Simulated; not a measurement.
**NaS+ (triplet): correlated methods under varied settings at distance S1–Na2 = 7.605 Å**

What do other methods and options give for NaS+ (triplet) at this geometry, and how long do they take?

Computed with an electronic-structure code, Gaussian basis. Level: the settings change from run to run.

61 further runs of the same task are left out: 46 for a known fault of the program, 12 that didn't finish, 3 set aside as unsound or not needed.

### Step 1. What is computed

The geometry derives from a PBE0/def2-TZVP stationary point (not a proven minimum). One bond is set to the value named and the two fragments are kept rigid.

2 atoms, charge 1, spin multiplicity 3.

Atoms are counted from 1 here; the program's logs count them from 0.

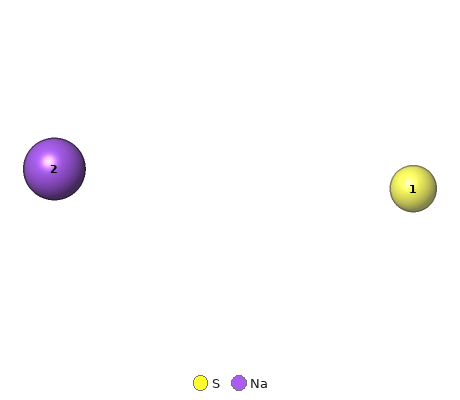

The structure; sulfur yellow, sodium purple; atoms are numbered from 1 in the order of the file.

### Step 2. BCCD on ROHF/6-31G*

The input, in.yaml:

```yaml
crystal:
  periodic: [false, false, false]
  atoms:
    - {symbol: S, position_ang: [0.000000, 0.000000, 0.000000]}
    - {symbol: Na, position_ang: [0.000000, 0.000000, 7.605000]}
basis:
  gaussian: {orbitals: "6-31G*"}
total_charge: 1
magnetization: {spin_polarized: false, initial_magnetization: 2}
correlation: {method: bccd, electrons: outside_noble_gas}
accuracy: high
```

On the command line:

```console
$ dft run in.yaml --threads 1 --pin off --events-out ev --progress --plain --max-ram 2393MiB
```

Output, shortened:

```text
Functional definition: HF
  name "HF"
  cite "Fock, Z. Phys. 61, 126 (1930) doi:10.1007/BF01340294"
  parent pbe
[...]
513 factors; integrals over basis functions are off by at most 2.9e-9 eV
[...]
mean field -15214.77079114 eV, -559.1325136322 hartree, gradient 2.8e-8 eV, S^2 2.000000; 7 other end points of the search recorded, 0 dependent functions left out
[...]
determinant -15214.77079114 eV, -559.1325136322 hartree, with singles and doubles -15217.45164861 eV, -559.2310333274 hartree
determinant -15214.73938542 eV, -559.1313594933 hartree, with singles and doubles -15217.42040731 eV, -559.2298852307 hartree
determinant -15214.77079114 eV, -559.1325136322 hartree, with singles and doubles -15217.45233966 eV, -559.2310587230 hartree
determinant -15214.73938542 eV, -559.1313594933 hartree, with singles and doubles -15217.42097183 eV, -559.2299059765 hartree
10 core orbitals not correlated: weight in the atoms' cores, before any rotation towards them, 1.000 or more for the frozen orbitals, at most 0.000 for the correlated occupied ones
reference -15214.77079114 eV, -559.1325136322 hartree; 4, 2 occupied and 24, 26 virtual orbitals, 513 factors
second order -2.15006893 eV of doubles, -0.06890581 eV of singles
cycle   1  -2.68289869 eV  change   -1.4e-3 eV  update   1.5e-3
[...]
cycle  18  -2.68215740 eV  change  -3.6e-11 eV  update  4.2e-10
Total energy: -15217.45294854 eV, -559.2310810987 hartree
```

It took 2 s on 1 thread of Arm Neoverse V1, shared host.

From the report: correlation -2.6822 eV; largest double amplitude 0.04.

### Step 3. CCSDT(Q)/B/pcseg-2

The input, in.yaml:

```yaml
crystal:
  periodic: [false, false, false]
  atoms:
    - {symbol: S, position_ang: [0.000000, 0.000000, 0.000000]}
    - {symbol: Na, position_ang: [0.000000, 0.000000, 7.605000]}
basis:
  gaussian: {orbitals: pcseg-2}
total_charge: 1
magnetization: {spin_polarized: false, initial_magnetization: 2}
hamiltonian: {xc: {name: B3LYP}, pseudopotentials: {relativity: none}}
correlation: {method: ccsdt_q_b, electrons: outside_noble_gas}
scf: {lower_state_search: off}
```

Launched as before.

Output, shortened:

```text
Functional definition: B3LYP
  name "B3LYP"
  cite "Stephens, Devlin, Chabalowski & Frisch, J. Phys. Chem. 98, 11623 (1994) doi:10.1021/j100096a001"
  cite "Becke, Phys. Rev. A 38, 3098 (1988) doi:10.1103/PhysRevA.38.3098"
  cite "Lee, Yang & Parr, Phys. Rev. B 37, 785 (1988) doi:10.1103/PhysRevB.37.785"
  cite "Vosko, Wilk & Nusair, Can. J. Phys. 58, 1200 (1980) doi:10.1139/p80-159"
[...]
562 factors; integrals over basis functions are off by at most 1.3e-7 eV
[...]
mean field -15244.94820943 eV, -560.2415132995 hartree, gradient 1.5e-6 eV, S^2 2.000000; 0 other end points of the search recorded, 0 dependent functions left out
10 core orbitals not correlated: weight in the atoms' cores, before any rotation towards them, 1.000 or more for the frozen orbitals, at most 0.000 for the correlated occupied ones
reference -15215.42977176 eV, -559.1567307233 hartree; 4, 2 occupied and 39, 41 virtual orbitals, 562 factors
second order -3.04234703 eV of doubles, -0.13770834 eV of singles
cycle   1  -3.60336258 eV  change   -4.2e-1 eV  update   4.8e-2
[...]
cycle  20  -3.85019574 eV  change    6.5e-8 eV  update   5.6e-7
perturbative correction -0.00260562 eV, -0.0000957549 hartree
Total energy: -15219.28257311 eV, -559.2983185617 hartree
Checks for a lower state left out: stability, starts, cluster_reference, orbital_swaps, neighbouring_geometries, increment
```

It took 17 s on 1 thread of Arm Neoverse V1, shared host; peak memory 0.25 GiB.

From the report: correlation -3.8528 eV; T1 0.017; largest double amplitude 0.06. The orbitals are Kohn-Sham ones, so correlation energy and T1 don't compare with those on Hartree-Fock orbitals.

### Step 4. BCCD(T)/cc-pVTZ-DK

The input, in.yaml:

```yaml
crystal:
  periodic: [false, false, false]
  atoms:
    - {symbol: S, position_ang: [0.000000, 0.000000, 0.000000]}
    - {symbol: Na, position_ang: [0.000000, 0.000000, 7.605000]}
basis:
  gaussian: {orbitals: cc-pVTZ-DK}
total_charge: 1
magnetization: {spin_polarized: false, initial_magnetization: 2}
hamiltonian: {xc: {name: B3LYP}}
correlation: {method: bccd_t, electrons: outside_noble_gas}
```

Launched as before.

Output, shortened:

```text
Functional definition: B3LYP
  name "B3LYP"
  cite "Stephens, Devlin, Chabalowski & Frisch, J. Phys. Chem. 98, 11623 (1994) doi:10.1021/j100096a001"
  cite "Becke, Phys. Rev. A 38, 3098 (1988) doi:10.1103/PhysRevA.38.3098"
  cite "Lee, Yang & Parr, Phys. Rev. B 37, 785 (1988) doi:10.1103/PhysRevB.37.785"
  cite "Vosko, Wilk & Nusair, Can. J. Phys. 58, 1200 (1980) doi:10.1139/p80-159"
[...]
393 factors; integrals over basis functions are off by at most 6.7e-4 eV
[...]
mean field -15280.21531248 eV, -561.5375554316 hartree, gradient 1.9e-8 eV, S^2 2.000000; 4 other end points of the search recorded, 0 dependent functions left out
[...]
10 core orbitals not correlated: weight in the atoms' cores, before any rotation towards them, 1.000 or more for the frozen orbitals, at most 0.000 for the correlated occupied ones
reference -15250.98795861 eV, -560.4634699881 hartree; 4, 2 occupied and 54, 56 virtual orbitals, 393 factors
second order -3.29792362 eV of doubles, -0.14953367 eV of singles
cycle   1  -3.88256926 eV  change   -4.4e-1 eV  update   4.2e-2
[...]
cycle   9  -4.00467912 eV  change    5.9e-7 eV  update   7.4e-6
perturbative correction -0.12793952 eV, -0.0047016907 hartree
Total energy: -15255.12057725 eV, -560.6153409219 hartree
Relativity: scalar
```

Run time: 13 s. Hardware: 1 thread of Arm Neoverse V1, shared host.

From the report: correlation -4.1326 eV; largest double amplitude 0.06.

### Step 5. The runs in one table

```tsv
level	correlated	functions	energy (eV)	time
BCCD on ROHF/6-31G*	outside noble gas	38	-15217.4529	2 s
CCSDT(Q)/B/pcseg-2 (on B3LYP orbitals)	outside noble gas	53	-15219.2826	17 s
BCCD(T)/cc-pVTZ-DK (on B3LYP orbitals)	outside noble gas	68	-15255.1206	13 s
```

### Step 6. Results

| quantity | value |
| --- | --- |
| runs | 3 |
| quickest | BCCD on ROHF/6-31G*, 2 s |
| slowest | CCSDT(Q)/B/pcseg-2 (on B3LYP orbitals), 17 s |

Total energies in different bases, with other cores or another treatment of relativity can't be set against each other. CCSDT(Q)/B/pcseg-2 (on B3LYP orbitals) took 8 times as long as BCCD on ROHF/6-31G*; the jobs differ in more than the method.
